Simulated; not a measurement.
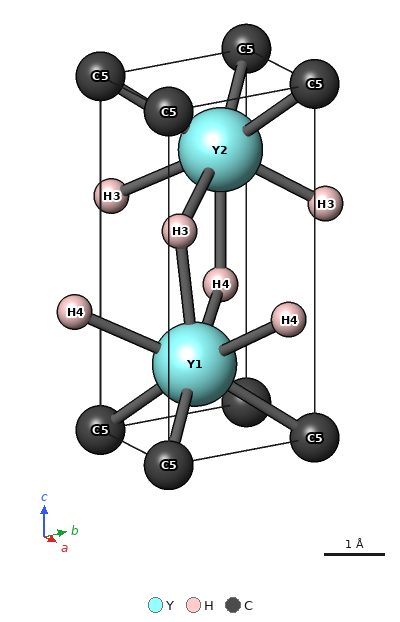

**Figure 1.** The input geometry of run A (ball-and-stick view of the cell of the calculation, set on other vectors, seen slightly off an axis; bonded neighbours outside the cell are drawn too; atoms are numbered from 1 in the order of the input). An atom can appear more than once, as a periodic image.

## Y$_{2}$H$_{2}$C: one change and its effect

System: Y$_{2}$H$_{2}$C (P1, 5 atoms in the cell).
Method of run A: DFT PBEsol, scalar-relativistic, plane waves, PAW, no spin polarisation.

The structure derives from an entry of the Crystallography Open Database. Text and figures count atoms from 1; the logs count them from 0 in places.

**Input, run A**
```yaml
crystal:
  lattice:
    - [3.6555989322, 0.0, 0.0]
    - [-1.8277994661, 3.1658415413, 0.0]
    - [0.0, 0.0, 5.9973]
  atoms:
    - { symbol: "Y", position: [0.3333333333, 0.6666666667, 0.2265] }
    - { symbol: "Y", position: [0.6666666667, 0.3333333333, 0.7735] }
    - { symbol: H, position: [0.2418007206, 0.5996601436, 0.607] }
    - { symbol: H, position: [0.6666666667, 0.3333333333, 0.393] }
    - { symbol: C, position: [0.0, 0.0, 0.0] }
basis:
  ecutwfc: 420
kpoints:
  mp_grid: { grid: [18, 18, 8] }
hamiltonian:
  xc: pbesol
scf:
  occupations: { method: gaussian, width: 0.15 }
output:
  forces: true
  stress: true
  eigenvalues: true
```

Command:
```bash
dft run input.yaml --threads 1 --pin off --max-ram 2560MiB --backend cpu --events-out ev --progress --plain --runs-dir out
```

Hardware: 1 thread of Arm Neoverse V2, 24 GiB of memory available, shared host.

**Output, shortened to warnings, some set-up lines, iterations and results (run A)**
```
Basis set: ecut = 420 eV, 1341 PW (Γ), exchange–correlation on 50×50×90 points (8 copies of the dense FFT grid, shifted against one another)
Symmetry: 1 space group operations
k-points: 1300 of 2592 (time reversal used)
Initial density: superposition of atomic densities (neutral atoms: chi_scale 0, normalization atom), corrected by the library's trained network
[...]
SCF iter   1: F=—  HF=-7870.895544 eV  |F-HF|=—  |Δ(HF+E_count)|=         —  Δρ=7.95e-3  dr2=5.19e-2  ethr=1.77e-3  ⟨swp⟩=4.6  Hψ=107050  notcnv=0
SCF iter   2: F=—  HF=-7870.883074 eV  |F-HF|=—  |Δ(HF+E_count)|=   1.25e-2  Δρ=2.70e-3  dr2=3.54e-3  ethr=1.85e-4  ⟨swp⟩=1.6  Hψ=36896  notcnv=0
SCF iter   3: F=—  HF=-7870.882468 eV  |F-HF|=—  |Δ(HF+E_count)|=   6.06e-4  Δρ=1.11e-3  dr2=6.68e-4  ethr=1.26e-5  ⟨swp⟩=2.0  Hψ=26627  notcnv=0
SCF iter   4: F=—  HF=-7870.882358 eV  |F-HF|=—  |Δ(HF+E_count)|=   1.10e-4  Δρ=1.50e-4  dr2=1.03e-5  ethr=2.39e-6  ⟨swp⟩=2.0  Hψ=27562  notcnv=0
SCF iter   5: F=—  HF=-7870.882361 eV  |F-HF|=—  |Δ(HF+E_count)|=   2.80e-6  Δρ=3.42e-5  dr2=1.11e-6  ethr=3.67e-8  ⟨swp⟩=2.0  Hψ=30433  notcnv=0
SCF iter   6: F=-7870.882361 eV  HF=-7870.882361 eV  |F-HF|=2.41e-8  |Δ(HF+E_count)|=   1.23e-9  Δρ=8.37e-6  dr2=7.20e-8  ethr=3.57e-10  ⟨swp⟩=5.6  Hψ=107712  notcnv=0
SCF 1 converged in 6 iterations: F = -7870.882361 eV  dr2 = 7.20e-8
SCF converged after 6 iterations
Free energy (F): -7870.882361 eV
Harris-Foulkes:  -7870.882361 eV  (|F-HF|=2.41e-8)
Internal energy: -7870.876579 eV  (E = F + TS)
E sigma→0 (E₀):  -7870.879470 eV
Entropy (-TS):   -0.005782 eV (-1.156 meV/atom)
Fermi energy:    9.206736 eV
--- Per-component energies (eV) ---
  E_band       = -199.572263
  E_kinetic    = 725.014395
  E_local      = -1288.871025  (includes V_loc(G=0)·N_el)
  E_nonlocal   = 131.479788
  E_hartree    = 415.053251
  E_xc         = -410.693675
  E_vxc        = -481.226307  (∫ρ·V_xc dr)
  E_paw        = -5642.276362  (= ΣΔE_a)
  E_vpaw       = -116.074820  (= ΣTr[D̂ρ^β])
  E_aug_tail   = -0.002299  (compensation charges beyond the density's cutoff)
  E_ewald      = -1800.899299
  E_core_change = 0.318646  (= ΣΔE_core)
  E_smearing   = -0.005782  (= −TS)
  E_closure    = -0.000000  (closes the sum)
  Σ components = -7870.882361   (vs F -7870.882361, Δ=0.00e0)
--- Forces (eV/Å), atoms counted from 1 ---
  atom   1  Y     -0.10005584    -0.08720180    -0.17904960
  atom   2  Y     -0.59913223    -0.34032903     0.42957533
  atom   3  H      0.87164180     0.59670855    -0.14490602
  atom   4  H     -0.08532169    -0.06598275    -0.10824271
  atom   5  C     -0.08712689    -0.10318984     0.00263077
  max |Σ_I F_I| component: 7.77e-6 eV/Å
--- Stress (GPa, compression-positive) ---
       -0.792961       1.375323      -1.426782
        1.375323      -3.089624      -0.942217
       -1.426782      -0.942217      -2.487516
  P = ⅓ Tr σ = -2.1234 GPa (-21.234 kbar)
```

Run B used a changed input.

**The two runs side by side**

```csv
quantity,run A,run B
outcome,converged,converged
free energy per atom (eV),−1574.1765,−1574.1421
"energy per atom, smearing taken to zero (eV)",−1574.1759,−1574.1415
gap on the mesh (eV),0.00,0.00
pressure (GPa),−2.12,−1.61
largest force (eV/Å),1.066,1.567
SCF iterations,6,7
irreducible k-points,1300,1300
plane waves at Γ,1341,1341
wall time (shared host),1.9 min,2 min
```

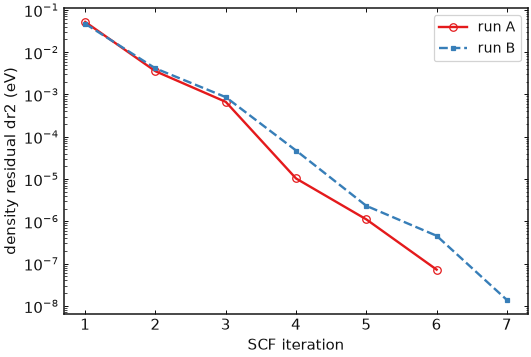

**Figure 2.** Convergence of the two runs: density residual dr2 against the SCF iteration. Run A takes 6 iterations in all, and run B takes 7.

Which change of the input explains these differences?

The change (lines with − go, lines with + come):
```diff
-    - { symbol: H, position: [0.2418007206, 0.5996601436, 0.607] }
+    - { symbol: H, position: [0.2418007206, 0.5996601436, 0.5569774899] }
```

With the same functional and potentials, run B lies 34.4 meV per atom higher. The pressure goes from −2.12 to −1.61 GPa. The largest force goes from 1.066 to 1.567 eV/Å. The SCF takes 7 iterations against 6.

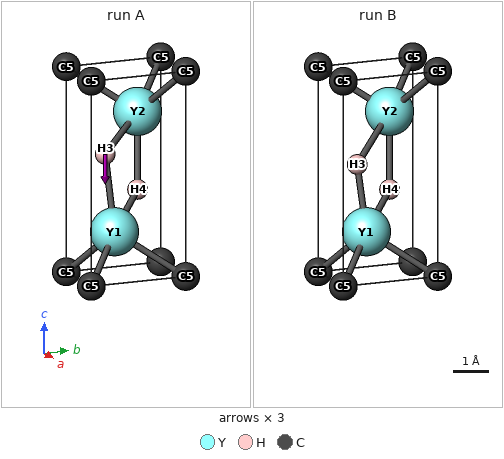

**Figure 3.** The two input geometries at one scale (ball-and-stick view of the cell of the calculation, set on other vectors, seen slightly off an axis). The pink arrows on the first give the shifts of the atoms relative to the cell, magnified 3 times. The largest move is that of H3, 0.30 Å. Y and C stay in place. The cell stays as it was. Among the contacts that change: Y1–H3 2.302 → 2.005 Å, Y2–H3 2.078 → 2.238 Å.

**Output, shortened to warnings, some set-up lines, iterations and results (run B)**
```
Basis set: ecut = 420 eV, 1341 PW (Γ), exchange–correlation on 50×50×90 points (8 copies of the dense FFT grid, shifted against one another)
Symmetry: 1 space group operations
k-points: 1300 of 2592 (time reversal used)
Initial density: superposition of atomic densities (neutral atoms: chi_scale 0, normalization atom), corrected by the library's trained network
[...]
SCF iter   1: F=—  HF=-7870.723136 eV  |F-HF|=—  |Δ(HF+E_count)|=         —  Δρ=7.75e-3  dr2=4.70e-2  ethr=1.77e-3  ⟨swp⟩=4.8  Hψ=107394  notcnv=0
SCF iter   2: F=—  HF=-7870.711202 eV  |F-HF|=—  |Δ(HF+E_count)|=   1.19e-2  Δρ=2.71e-3  dr2=4.13e-3  ethr=1.68e-4  ⟨swp⟩=1.7  Hψ=36974  notcnv=0
SCF iter   3: F=—  HF=-7870.710459 eV  |F-HF|=—  |Δ(HF+E_count)|=   7.44e-4  Δρ=1.08e-3  dr2=8.64e-4  ethr=1.47e-5  ⟨swp⟩=2.0  Hψ=26812  notcnv=0
SCF iter   4: F=—  HF=-7870.710291 eV  |F-HF|=—  |Δ(HF+E_count)|=   1.68e-4  Δρ=1.90e-4  dr2=4.72e-5  ethr=3.08e-6  ⟨swp⟩=2.0  Hψ=27799  notcnv=0
SCF iter   5: F=—  HF=-7870.710286 eV  |F-HF|=—  |Δ(HF+E_count)|=   4.61e-6  Δρ=4.17e-5  dr2=2.32e-6  ethr=1.68e-7  ⟨swp⟩=2.1  Hψ=29252  notcnv=0
SCF iter   6: F=—  HF=-7870.710286 eV  |F-HF|=—  |Δ(HF+E_count)|=   3.00e-7  Δρ=1.61e-5  dr2=4.55e-7  ethr=8.30e-9  ⟨swp⟩=2.0  Hψ=31766  notcnv=0
SCF iter   7: F=-7870.710286 eV  HF=-7870.710286 eV  |F-HF|=3.86e-9  |Δ(HF+E_count)|=   5.14e-8  Δρ=3.52e-6  dr2=1.38e-8  ethr=3.57e-10  ⟨swp⟩=6.9  Hψ=98902  notcnv=0
SCF 1 converged in 7 iterations: F = -7870.710286 eV  dr2 = 1.38e-8
SCF converged after 7 iterations
Free energy (F): -7870.710286 eV
Harris-Foulkes:  -7870.710286 eV  (|F-HF|=3.86e-9)
Internal energy: -7870.704828 eV  (E = F + TS)
E sigma→0 (E₀):  -7870.707557 eV
Entropy (-TS):   -0.005458 eV (-1.092 meV/atom)
Fermi energy:    9.202746 eV
--- Per-component energies (eV) ---
  E_band       = -199.558087
  E_kinetic    = 725.427404
  E_local      = -1286.638927  (includes V_loc(G=0)·N_el)
  E_nonlocal   = 131.533328
  E_hartree    = 413.793711
  E_xc         = -410.783568
  E_vxc        = -481.345528  (∫ρ·V_xc dr)
  E_paw        = -5642.308929  (= ΣΔE_a)
  E_vpaw       = -116.117781  (= ΣTr[D̂ρ^β])
  E_aug_tail   = -0.002325  (compensation charges beyond the density's cutoff)
  E_ewald      = -1802.044167
  E_core_change = 0.318646  (= ΣΔE_core)
  E_smearing   = -0.005458  (= −TS)
  E_closure    = 0.000000  (closes the sum)
  Σ components = -7870.710286   (vs F -7870.710286, Δ=0.00e0)
--- Forces (eV/Å), atoms counted from 1 ---
  atom   1  Y     -0.02054515    -0.00437720    -1.01459588
  atom   2  Y     -0.22287750    -0.10694799     0.15330091
  atom   3  H      0.43481413     0.28345241     1.47894548
  atom   4  H     -0.12228883    -0.09066393    -0.21578417
  atom   5  C     -0.06910816    -0.08146735    -0.40187161
  max |Σ_I F_I| component: 5.51e-6 eV/Å
--- Stress (GPa, compression-positive) ---
       -1.826511       0.829713      -1.033418
        0.829713      -3.175456      -0.830366
       -1.033418      -0.830366       0.182414
  P = ⅓ Tr σ = -1.6065 GPa (-16.065 kbar)
```
